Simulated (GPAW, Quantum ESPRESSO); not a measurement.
A computed C K-edge spectrum of one site in a crystal of C and Ta, with its zero at a photon energy of about 282.6 eV (raw 289.3 eV, less 6.7 eV of added terms; uncertain by a few eV). Method: Quantum ESPRESSO XSpectra, PBE, excited-electron core hole (neutral cell) in a small cell, dipole transitions, broadening that rises with energy, without spin-orbit coupling.

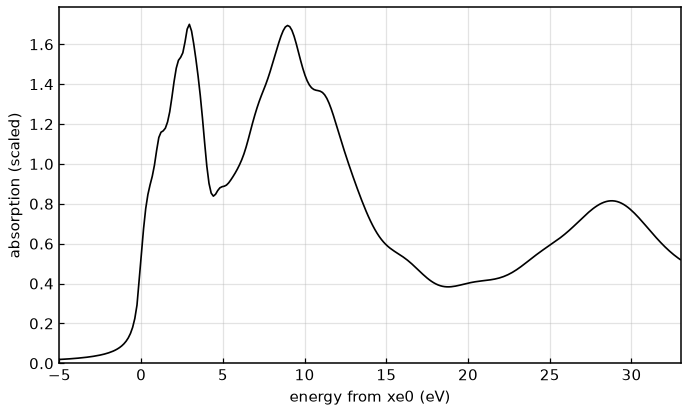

Energy from the energy zero of the input (xe0, at the border of filled and empty states); intensity scaled to a mean of 1 over the first 20 eV.

The database entry behind the starting cell differs from later determinations by our own check (0.1 to 0.3 % short, probably kX units), so it need not match the best structure at ambient conditions.

Q: What surroundings does the absorber have?

A K edge sees empty p states; the first features are C p mixed into the empty d states of the Ta neighbours, and the broad ones above probably into the cations' higher empty bands. It is atom 2 of TaC (Fm-3m), with 6 Ta at 2.22 Å (octahedral, site symmetry m-3m). Its main maxima below 24 eV lie at 2.9 eV (1.70) and 9.0 eV (1.69). A near-edge spectrum doesn't fix the structure by itself; it is matched against candidates. The holes are only 5.4 Å apart, so the shape is probably not converged with cell size; no larger cell was run here. The structure is a published determination, not relaxed.

Measured cost of the runs behind these results (PBE, TaC, cutoff 43 Ry), on shared hosts:

| program | run | atoms | k-mesh | core hole | hardware | wall time |
| --- | --- | --- | --- | --- | --- | --- |
| Quantum ESPRESSO's pw.x | SCF | 2 | 10×10×10 | – | 4 MPI ranks of Arm Neoverse V1 | 4.7 s |
| Quantum ESPRESSO's pw.x | SCF | 12 | 5×6×6 | XCH | 4 MPI ranks of Arm Neoverse V1 | 2.4 min |
| Quantum ESPRESSO's xspectra.x | a stored spectrum broadened anew | 12 | 6×7×7 | XCH | 1 thread of Arm Neoverse V1 | 8.1 s |

Each time is that of one step. Some steps read the files of earlier runs, which need not all be listed here.

[Hosts, paths, dates, database ids (printed as entryN), source tags and the programs' standing remarks are cut or masked in the printed files.]

[Lists of maxima count a maximum above −3 eV only where it reaches 4 % of the highest in the window and stands out from its surroundings by 2 % of it (1.5 % where it reaches 55 %); shoulders and weaker maxima are passed over, and of the rest the first, up to two pre-edge ones and the few strongest are named.]

[This study's Quantum ESPRESSO runs used version 7.5.]
